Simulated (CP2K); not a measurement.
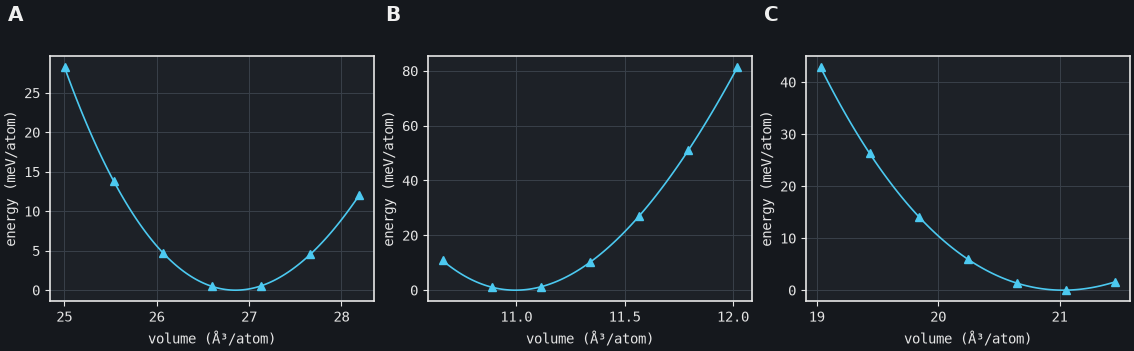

Each panel shows the energy against volume for one of these solids: MgSe, Fm-3m (No. 225); Nb₂CN, R-3m (No. 166); SbAs, R3m (No. 160).

Calculation (CP2K 2026.2): DFT in Gaussian orbitals with a plane-wave density, no spin polarisation; energies at scaled volumes of the given cell, shape and fractions fixed, counted from the fit's minimum, third-order Birch-Murnaghan fit. Level: PBEsol.

> Which panel belongs to which solid?

A is SbAs (energy from 0.48 meV/atom to 28.21 meV/atom, V0 26.85 Å³/atom, B0 62.8 GPa); B is Nb₂CN (energy from 1.11 meV/atom to 81.28 meV/atom, V0 11 Å³/atom, B0 320 GPa); C is MgSe (energy from 0.00 meV/atom to 42.86 meV/atom, V0 21.03 Å³/atom, B0 61 GPa).

For Nb₂CN, limits of the calculation: shape and atomic fractions are frozen while scaling, which makes layered, chain and framework solids too stiff.

For SbAs, limits of the calculation: shape and atomic fractions are frozen while scaling, which makes layered, chain and framework solids too stiff.

Run times: 3 timed runs behind this (PBEsol equation of state; inputs of 2 to 4 atoms) needed 98 s to 20 min of wall time each, on 1 to 3 threads of Arm Neoverse V1 or Arm Neoverse V2. The hosts were shared, so the times are rough.
